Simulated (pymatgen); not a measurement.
# Cs₃Bi₂Br₉: X-ray and neutron lines compared

Cs₃Bi₂Br₉ in the trigonal space group P3̄m1, with a = 7.972 Å and c = 9.867 Å. Both patterns were computed from this one structure by kinematic theory, for Cu Kα radiation (1.5418 Å) and neutrons of 1.594 Å (nuclear scattering alone). The axis Q = 4π sin θ/λ doesn’t depend on the wavelength, so lines of the same planes stand at the same place.

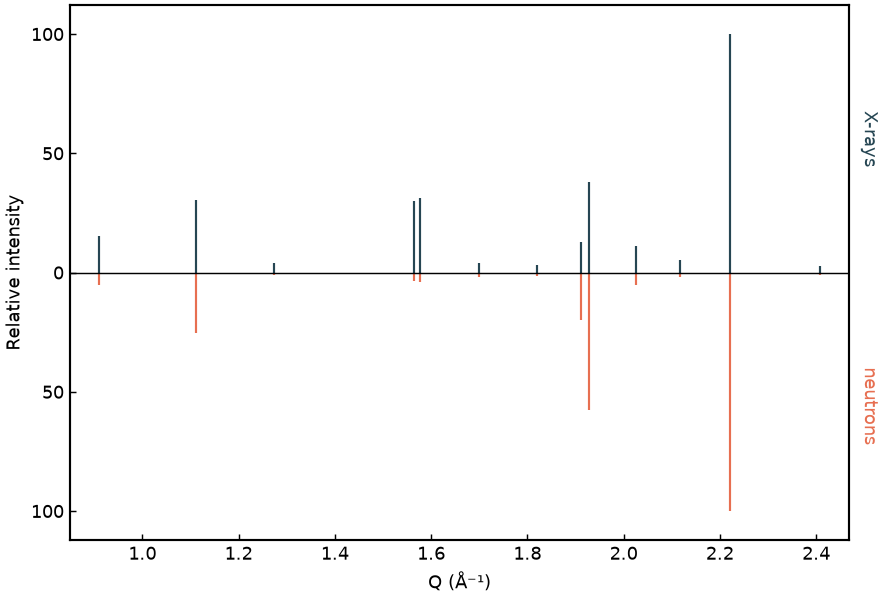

(022), at d = 2.828 Å, is the strongest line with both in the range shown. (110) goes from 31 % with X-rays to 4 % with neutrons. X-rays scatter from electrons, so Bi with 83 of them outweighs Br with 35, and the atoms' scattering falls off towards high Q. Neutrons scatter from nuclei, without such a fall-off, and with scattering lengths that have nothing to do with the number of electrons: 8.5 fm for Bi, 5.4 fm for Cs and 6.8 fm for Br. The X-ray pattern was computed with the atoms at rest, the neutron pattern with B factors of 0.9 to 1.0 Å². Both patterns are scaled to their strongest line in the range shown; lines under about 0.5 % are missing.

Run times and hardware (pymatgen, Cs3Bi2Br9), all on 1 thread of AMD EPYC 9R45 (Zen 5), shared host:

| run | wall time |
| --- | --- |
| X-ray powder pattern | 1.1 s |
| neutron powder pattern | 1.1 s |
